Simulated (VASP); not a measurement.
Geometry relaxation of In

- system: In (I4/mmm, 1 atom in the cell)
- method: Kohn-Sham DFT of a periodic cell, PBE, VASP PAW PBE potentials, recommended, no spin polarisation (VASP 6.6.1)

The structure derives from an entry of the Crystallography Open Database.

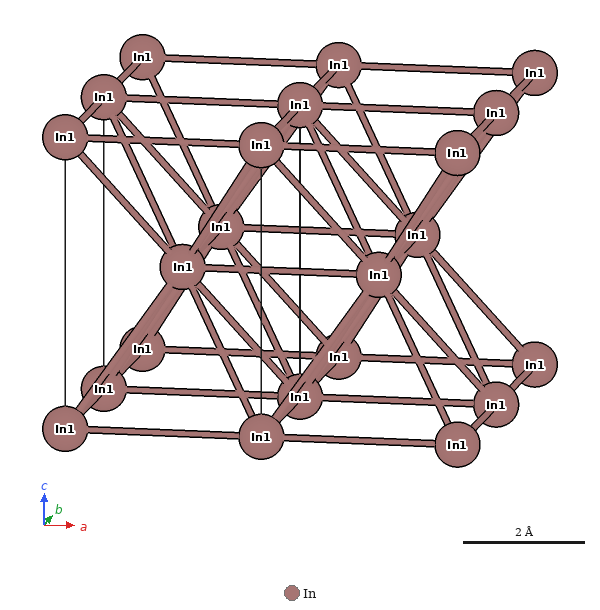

Fig. 1: The structure as given in the input (ball-and-stick view of the cell 2 times as large as that of the calculation, set on its symmetry axes, repeated 2 × 2 × 1, seen slightly off an axis; atoms are numbered from 1 in the order of the input). Near neighbours in the crystal (not all of them lie inside the picture): In has 12 In at 3.33 to 3.42 Å.

INCAR:
```
PREC     = Accurate       # precision mode
ENCUT    = 520            # plane-wave cutoff, eV
EDIFF    = 1E-7           # SCF threshold, eV
ISMEAR   = 0              # smearing method
SIGMA    = 0.1            # smearing width, eV
LREAL    = F              # projectors in reciprocal space
LASPH    = T              # aspherical terms in the spheres
NELM     = 120            # most SCF steps
ALGO     = Normal         # electronic algorithm
ISIF     = 3              # what is computed and relaxed
LWAVE    = F              # write WAVECAR
LCHARG   = F              # write CHGCAR
GGA      = PE             # functional
IBRION   = 2              # ionic algorithm
NSW      = 60             # ionic steps
EDIFFG   = -0.005         # ionic threshold
POTIM    = 0.3            # step
```

KPOINTS:
```
Automatic mesh
0
Gamma
  19 19 19
```

POSCAR:
```
In                                      
1.0
   -1.6653022172      1.6653022172      2.4815483498
    1.6653022172     -1.6653022172      2.4815483498
    1.6653022172      1.6653022172     -2.4815483498
  In            
     1
Direct
     0.0000000000000000    0.0000000000000000    0.0000000000000000
```

Launch command:
```bash
cat potpaw_PBE.64/In_d/POTCAR > POTCAR
mpirun -np 1 vasp_std > vasp.out
```

OSZICAR:
```
N       E                     dE             d eps       ncg     rms          rms(c)
DAV:   1     0.700406022457E+02    0.70041E+02   -0.65030E+03 11036   0.162E+03
DAV:   2     0.178720864039E+00   -0.69862E+02   -0.68998E+02 11186   0.286E+02
DAV:   3    -0.252189742396E+01   -0.27006E+01   -0.26901E+01 12810   0.644E+01
DAV:   4    -0.258266218318E+01   -0.60765E-01   -0.60742E-01 13588   0.100E+01
DAV:   5    -0.258545874996E+01   -0.27966E-02   -0.27965E-02 13468   0.178E+00    0.205E+00
DAV:   6    -0.256560354065E+01    0.19855E-01   -0.39773E-02 12664   0.430E+00    0.102E+00
DAV:   7    -0.256189277730E+01    0.37108E-02   -0.12920E-02 12696   0.228E+00    0.235E-01
DAV:   8    -0.256169232829E+01    0.20045E-03   -0.75963E-04 13478   0.549E-01    0.302E-02
DAV:   9    -0.256169783155E+01   -0.55033E-05   -0.14021E-05 14544   0.590E-02    0.125E-02
DAV:  10    -0.256169884242E+01   -0.10109E-05   -0.12775E-06 11788   0.128E-02    0.206E-03
DAV:  11    -0.256169878084E+01    0.61581E-07   -0.59713E-08  7610   0.277E-03
   1 F= -.25616988E+01 E0= -.25607591E+01  d E =-.256170E+01
       N       E                     dE             d eps       ncg     rms          rms(c)
DAV:   1    -0.256177300825E+01   -0.74166E-04   -0.18313E-03 12346   0.984E-01    0.511E-02
DAV:   2    -0.256170906491E+01    0.63943E-04   -0.13986E-04 12352   0.274E-01    0.179E-02
DAV:   3    -0.256170094619E+01    0.81187E-05   -0.29608E-05 14234   0.122E-01    0.779E-03
DAV:   4    -0.256170126387E+01   -0.31768E-06   -0.57500E-07 11694   0.873E-03    0.416E-03
DAV:   5    -0.256170177594E+01   -0.51207E-06   -0.19474E-07 11422   0.384E-03    0.122E-03
DAV:   6    -0.256170197466E+01   -0.19873E-06   -0.22257E-08  5842   0.152E-03    0.186E-04
DAV:   7    -0.256170196276E+01    0.11903E-07   -0.39908E-09  5722   0.154E-03
   2 F= -.25617020E+01 E0= -.25607616E+01  d E =-.318192E-05
```

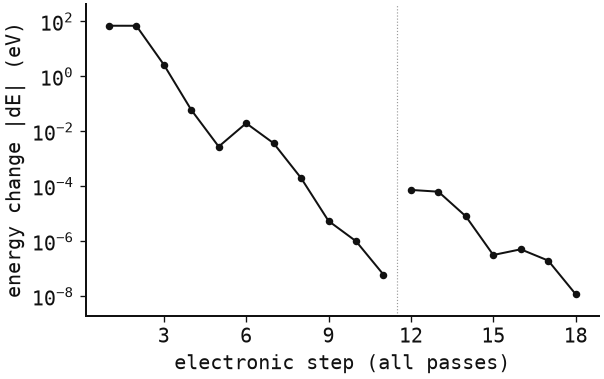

Fig. 2: Convergence of the self-consistent field: energy change |dE| against the electronic step. Each stretch between dotted lines is the SCF of one geometry step of a relaxation. The 2 ionic steps take 7 to 11 electronic steps each. The density is held fixed in the first few steps, and dE rises again when its update begins.

Parts of OUTCAR:
```
PREC = Accurate
   ENCUT = 520
   EDIFF = 1E-7
   ISMEAR = 0
   LREAL = F
   LASPH = T
   NELM = 120
   ISIF = 3
   GGA = PE
   IBRION = 2
   NSW = 60
   EDIFFG = -0.005
   POTIM = 0.3

 ion  position               nearest neighbor table
   1  0.000  0.000  0.000-

  LATTYP: Found a body centered tetragonal cell.
 ALAT       =     3.3306044344
 C/A-ratio  =     1.4901489496

  Lattice vectors:

 A1 = (  -1.6653022172,   1.6653022172,   2.4815483498)
 A2 = (   1.6653022172,  -1.6653022172,   2.4815483498)
 A3 = (   1.6653022172,   1.6653022172,  -2.4815483498)

Analysis of symmetry for initial positions (statically):
=====================================================================
 Subroutine PRICEL returns:
 Original cell was already a primitive cell.

 Routine SETGRP: Setting up the symmetry group for a
 body centered tetragonal supercell.

 Subroutine GETGRP returns: Found 16 space group operations
 (whereof 16 operations were pure point group operations)
 out of a pool of 16 trial point group operations.

The static configuration has the point symmetry D_4h.

Analysis of symmetry for dynamics (positions and initial velocities):
=====================================================================
 Subroutine PRICEL returns:
 Original cell was already a primitive cell.

 Routine SETGRP: Setting up the symmetry group for a
 body centered tetragonal supercell.

 Subroutine GETGRP returns: Found 16 space group operations
 (whereof 16 operations were pure point group operations)
 out of a pool of 16 trial point group operations.

The dynamic configuration has the point symmetry D_4h.

 Subroutine INISYM returns: Found 16 space group operations
 (whereof 16 operations are pure point group operations),
 and found     1 'primitive' translations

----------------------------------------------------------------------------------------

                                     Primitive cell

  volume of cell :      27.5276

  direct lattice vectors                    reciprocal lattice vectors
    -1.665302217  1.665302217  2.481548350     0.000000000  0.300245802  0.201487108
     1.665302217 -1.665302217  2.481548350     0.300245802  0.000000000  0.201487108
     1.665302217  1.665302217 -2.481548350     0.300245802  0.300245802  0.000000000

  length of vectors
     3.421190606  3.421190606  3.421190606     0.361586223  0.361586223  0.424611685

  position of ions in fractional coordinates (direct lattice)
     0.000000000  0.000000000  0.000000000

  ion indices of the primitive-cell ions
   primitive index   ion index
                 1           1

----------------------------------------------------------------------------------------

 KPOINTS: Automatic mesh

Automatic generation of k-mesh.
 Grid dimensions read from file:
 generate k-points for:   19   19   19

 Generating k-lattice:

  Cartesian coordinates                     Fractional coordinates (reciprocal lattice)
     0.000000000  0.015802411  0.010604585     0.052631579  0.000000000 -0.000000000
     0.015802411  0.000000000  0.010604585     0.000000000  0.052631579 -0.000000000
     0.015802411  0.015802411  0.000000000     0.000000000  0.000000000  0.052631579

  Length of vectors
     0.019030854  0.019030854  0.022347983

  Shift w.r.t. Gamma in fractional coordinates (k-lattice)
     0.000000000  0.000000000  0.000000000

 Subroutine IBZKPT returns following result:
 ===========================================

 Found    550 irreducible k-points:

 Following reciprocal coordinates:
            Coordinates               Weight
  0.000000  0.000000  0.000000      1.000000
  0.052632 -0.000000  0.000000      8.000000
  0.105263 -0.000000  0.000000      8.000000
  0.157895 -0.000000  0.000000      8.000000
  0.210526  0.000000  0.000000      8.000000
  0.263158 -0.000000  0.000000      8.000000
  0.315789  0.000000  0.000000      8.000000
  0.368421  0.000000  0.000000      8.000000
  0.421053  0.000000  0.000000      8.000000
  0.473684  0.000000 -0.000000      8.000000
  0.052632  0.052632  0.000000      8.000000
  0.105263  0.052632 -0.000000     16.000000
  0.157895  0.052632  0.000000     16.000000
  0.210526  0.052632  0.000000     16.000000
  0.263158  0.052632 -0.000000     16.000000
  0.315789  0.052632 -0.000000     16.000000
  0.368421  0.052632 -0.000000     16.000000
  0.421053  0.052632 -0.000000     16.000000
  0.473684  0.052632 -0.000000     16.000000
 -0.473684  0.052632  0.000000     16.000000
 -0.421053  0.052632  0.000000     16.000000
 -0.368421  0.052632 -0.000000     16.000000
 -0.315789  0.052632  0.000000     16.000000
 -0.263158  0.052632  0.000000     16.000000
 [... further k-points ...]
   k-points           NKPTS =    550   k-points in BZ     NKDIM =    550   number of bands    NBANDS=     10
   number of dos      NEDOS =    301   number of ions     NIONS =      1
   total plane-waves  NPLWV =  21952
   dimension x,y,z NGX =    28 NGY =   28 NGZ =   28
   dimension x,y,z NGXF=    56 NGYF=   56 NGZF=   56
   ions per type =               1
   NGX,Y,Z   is equivalent  to a cutoff of  13.61, 13.61, 13.61 a.u.
   NGXF,Y,Z  is equivalent  to a cutoff of  27.21, 27.21, 27.21 a.u.
 SYSTEM =  unknown system
   PREC   = accura    normal or accurate (medium, high low for compatibility)
   ISTART =      0    job   : 0-new  1-cont  2-samecut
   ICHARG =      2    charge: 1-file 2-atom 10-const
   ISPIN  =      1    spin polarized calculation?
   LNONCOLLINEAR =      F non collinear calculations
   LSORBIT =      F    spin-orbit coupling
   LASPH  =      T    aspherical Exc in radial PAW
   ENCUT  =  520.0 eV  38.22 Ry    6.18 a.u.   6.36  6.36  6.36*2*pi/ulx,y,z
   NELM   =    120;   NELMIN=  2; NELMDL= -5     # of ELM steps
   EDIFF  = 0.1E-06   stopping-criterion for ELM
   LREAL  =      F    real-space projection
   EDIFFG = -.5E-02   stopping-criterion for IOM
   NSW    =     60    number of steps for IOM
   IBRION =      2    ionic relax: 0-MD 1-quasi-New 2-CG
   NFREE  =      1    steps in history (QN), initial steepest desc. (CG)
   ISIF   =      3    stress and relaxation
   ISYM   =      2    0-nonsym 1-usesym 2-fastsym
   POTIM  = 0.3000    time-step for ionic-motion
   TEBEG  =    0.0;   TEEND  =   0.0 temperature during run
   PSTRESS=    0.0 pullay stress
   NELECT =      13.0000    total number of electrons
   NUPDOWN=      -1.0000    fix difference up-down
   EMIN   =  10.00;   EMAX   =-10.00  energy-range for DOS
   EFERMI =   0.00;   METHOD = LEGACY
   ISMEAR =     0;   SIGMA  =   0.10  broadening in eV -4-tet -1-fermi 0-gaus
   EFERMI_NEDOS =   21; number of points for ismear=-14 and -15
   IALGO  =     38    algorithm
   IMIX   =      4    mixing-type and parameters
     AMIX     =   0.40;   BMIX     =  1.00
     AMIX_MAG =   1.60;   BMIX_MAG =  1.00
  volume/ion in A,a.u.               =      27.53       185.77
  Fermi-wavevector in a.u.,A,eV,Ry     =   1.274871  2.409157 22.113504  1.625297
  Thomas-Fermi vector in A             =   2.407615
   LORBIT       =      0    0 simple, 1 ext, 2 COOP (PROOUT), +10 PAW based schemes
   GGA     = PE    functional components
   LHFCALC =     F    Hartree Fock is set to
   AEXX    =    0.0000 exact exchange contribution
   IVDW    =     0    specifies the selected vdW correction
   LEPSILON=     F    determine dielectric tensor
   LRPA    =     F    only Hartree local field effects (RPA)
 conjugate gradient relaxation of ions
 non-spin polarized calculation
 Gauss-broadening in eV      SIGMA  =   0.10
  energy-cutoff  :      520.00
  volume of cell :       27.53
 maximum number of plane-waves:       756
 NGX is ok and might be reduce to    28
   NGX = 13   NGY = 13   NGZ = 13

--------------------------------------- Ionic step        1  -------------------------------------------

 number of electron      12.9999997 magnetization

 Free energy of the ion-electron system (eV)
  ---------------------------------------------------
  ext. energy  EPLUGINS =         0.00000000
  ---------------------------------------------------
  free energy    TOTEN  =        -2.56169878 eV

  energy without entropy =       -2.55981952  energy(sigma->0) =       -2.56075915

------------------------ aborting loop because EDIFF is reached ----------------------------------------

  FORCE on cell =-STRESS in cart. coord.  units (eV):
  Direction    XX          YY          ZZ          XY          YZ          ZX
  --------------------------------------------------------------------------------------
  -------------------------------------------------------------------------------------
  Total       -0.0088468     -0.0088468     -0.0056604      0.0000000      0.0000000      0.0000000
  in kB       -0.5149064     -0.5149064     -0.3294505      0.0000000      0.0000000      0.0000000
  external PRESSURE =      -0.4530878 kB  Pullay stress =       0.0000000 kB

 VOLUME and BASIS-vectors are now :
 -----------------------------------------------------------------------------
  energy-cutoff  :      520.00
  volume of cell :       27.53
      direct lattice vectors                 reciprocal lattice vectors
    -1.665302217  1.665302217  2.481548350     0.000000000  0.300245802  0.201487108
     1.665302217 -1.665302217  2.481548350     0.300245802  0.000000000  0.201487108
     1.665302217  1.665302217 -2.481548350     0.300245802  0.300245802  0.000000000

 POSITION                                       TOTAL-FORCE (eV/Angst)
 -----------------------------------------------------------------------------------
      0.00000      0.00000      0.00000         0.000000     -0.000000      0.000000
 -----------------------------------------------------------------------------------
    total drift:                               -0.000000     -0.000000     -0.000000

  FREE ENERGIE OF THE ION-ELECTRON SYSTEM (eV)
  ---------------------------------------------------
  free  energy   TOTEN  =        -2.5616987808 eV

  energy  without entropy=       -2.5598195165  energy(sigma->0) =       -2.56075915

--------------------------------------- Ionic step        2  -------------------------------------------

 number of electron      12.9999997 magnetization

 Free energy of the ion-electron system (eV)
  ---------------------------------------------------
  ext. energy  EPLUGINS =         0.00000000
  ---------------------------------------------------
  free energy    TOTEN  =        -2.56170196 eV

  energy without entropy =       -2.55982122  energy(sigma->0) =       -2.56076159

 E-fermi :   6.9614     XC(G=0): -10.0164     alpha+bet :-12.2871

 val. band max:        6.9605801065   @ k =   0.4737   0.2632   0.0526
 cond. band min:       6.9757286132   @ k =   0.2632   0.2632   0.1579
 fundamental gap:      0.0151485067
 Fermi energy:         6.9613740923

 k-point     1 :       0.0000    0.0000    0.0000
  band No.  band energies     occupation
      1      -7.6626      2.00000
      2      -7.5979      2.00000
      3      -7.5979      2.00000
      4      -7.5047      2.00000
      5      -7.4395      2.00000
      6      -2.2382      2.00000
      7      17.0625      0.00000
      8      17.0625      0.00000
      9      17.1783      0.00000
     10      18.4068      0.00000

 k-point     2 :       0.0526   -0.0000    0.0000
  band No.  band energies     occupation
      1      -7.6589      2.00000
      2      -7.5976      2.00000
      3      -7.5938      2.00000
      4      -7.5044      2.00000
      5      -7.4408      2.00000
      6      -2.1800      2.00000
      7      16.3114      0.00000
      8      16.9787      0.00000
      9      17.0057      0.00000
     10      18.2294      0.00000

 k-point     3 :       0.1053   -0.0000    0.0000
  band No.  band energies     occupation
      1      -7.6502      2.00000
      2      -7.5969      2.00000
      3      -7.5830      2.00000
      4      -7.5019      2.00000
      5      -7.4437      2.00000
      6      -2.0046      2.00000
      7      14.7069      0.00000
      8      16.6594      0.00000
      9      16.7682      0.00000
     10      18.1182      0.00000

 k-point     4 :       0.1579   -0.0000    0.0000
  band No.  band energies     occupation
      1      -7.6421      2.00000
      2      -7.5970      2.00000
      3      -7.5693      2.00000
      4      -7.4920      2.00000
      5      -7.4449      2.00000
      6      -1.7103      2.00000
      7      12.9583      0.00000
      8      16.2319      0.00000
      9      16.5054      0.00000
     10      18.0498      0.00000

 k-point     5 :       0.2105    0.0000    0.0000
  band No.  band energies     occupation
      1      -7.6397      2.00000
      2      -7.6006      2.00000
      3      -7.5593      2.00000
      4      -7.4696      2.00000
      5      -7.4392      2.00000
      6      -1.2953      2.00000
      7      11.2306      0.00000
      8      15.7970      0.00000
      9      16.2438      0.00000
     10      17.9930      0.00000

 [... the levels of 18 k-points are left out ...]

 k-point    24 :      -0.2632    0.0526    0.0000
  band No.  band energies     occupation
      1      -7.6369      2.00000
      2      -7.6030      2.00000
      3      -7.5558      2.00000
      4      -7.4567      2.00000
      5      -7.4244      2.00000
      6      -0.8849      2.00000
      7      10.1224      0.00000
      8      14.8683      0.00000
      9      15.9849      0.00000
     10      18.2793      0.00000

 [... further k-points ...]

------------------------ aborting loop because EDIFF is reached ----------------------------------------

  FORCE on cell =-STRESS in cart. coord.  units (eV):
  Direction    XX          YY          ZZ          XY          YZ          ZX
  --------------------------------------------------------------------------------------
  -------------------------------------------------------------------------------------
  Total       -0.0033950     -0.0033950     -0.0005812      0.0000000      0.0000000      0.0000000
  in kB       -0.1977335     -0.1977335     -0.0338475      0.0000000      0.0000000      0.0000000
  external PRESSURE =      -0.1431049 kB  Pullay stress =       0.0000000 kB

 VOLUME and BASIS-vectors are now :
 -----------------------------------------------------------------------------
  energy-cutoff  :      520.00
  volume of cell :       27.51
      direct lattice vectors                 reciprocal lattice vectors
    -1.664875773  1.664875773  2.481141763     0.000000000  0.300322708  0.201520126
     1.664875773 -1.664875773  2.481141763     0.300322708  0.000000000  0.201520126
     1.664875773  1.664875773 -2.481141763     0.300322708  0.300322708  0.000000000

 POSITION                                       TOTAL-FORCE (eV/Angst)
 -----------------------------------------------------------------------------------
      0.00000      3.32975      0.00000        -0.000000      0.000000      0.000000
 -----------------------------------------------------------------------------------
    total drift:                                0.000000      0.000000     -0.000000

  FREE ENERGIE OF THE ION-ELECTRON SYSTEM (eV)
  ---------------------------------------------------
  free  energy   TOTEN  =        -2.5617019628 eV

  energy  without entropy=       -2.5598212241  energy(sigma->0) =       -2.56076159

 reached required accuracy - stopping structural energy minimisation
```

CONTCAR:
```
In
   1.00000000000000
    -1.6648757731174351    1.6648757731174351    2.4811417626339893
     1.6648757731174351   -1.6648757731174351    2.4811417626339893
     1.6648757731174351    1.6648757731174351   -2.4811417626339893
  In
     1
Direct
     1.0000000000000000    0.0000000000000000    1.0000000000000000

  0.00000000E+00  0.00000000E+00  0.00000000E+00
```

Trajectory as extended XYZ (Å, eV, eV/Å), 2 frames, from step=0 to step=1:
```
1
Lattice="-1.6653 1.6653 2.4815 1.6653 -1.6653 2.4815 1.6653 1.6653 -2.4815" Properties=species:S:1:pos:R:3:forces:R:3 step=0 energy=-2.56170
In    0.0000    0.0000    0.0000    0.0000   0.0000   0.0000
1
Lattice="-1.6649 1.6649 2.4811 1.6649 -1.6649 2.4811 1.6649 1.6649 -2.4811" Properties=species:S:1:pos:R:3:forces:R:3 step=1 energy=-2.56170
In    0.0000    3.3298    0.0000    0.0000   0.0000   0.0000
```

Key numbers:

```csv
quantity,value
outcome,converged
space group (tolerance 0.01 Å),I4/mmm (139)
electrons treated,13
free energy,−2.5617 eV
Fermi energy,6.961 eV
gap on the k-point mesh,none (metallic)
pressure,−0.01 GPa
final volume,27.51 Å³
largest force (length of the vector) at the end,under 0.001 eV/Å
final cell,"a = 3.420 Å, b = 3.420 Å, c = 3.420 Å, α = 121.75°, β = 121.75°, γ = 87.00°"
hardware,"1 thread of Intel Xeon (Granite Rapids), 176 GiB of memory available, shared host"
wall time,78 s
peak memory,0.29 GiB
```
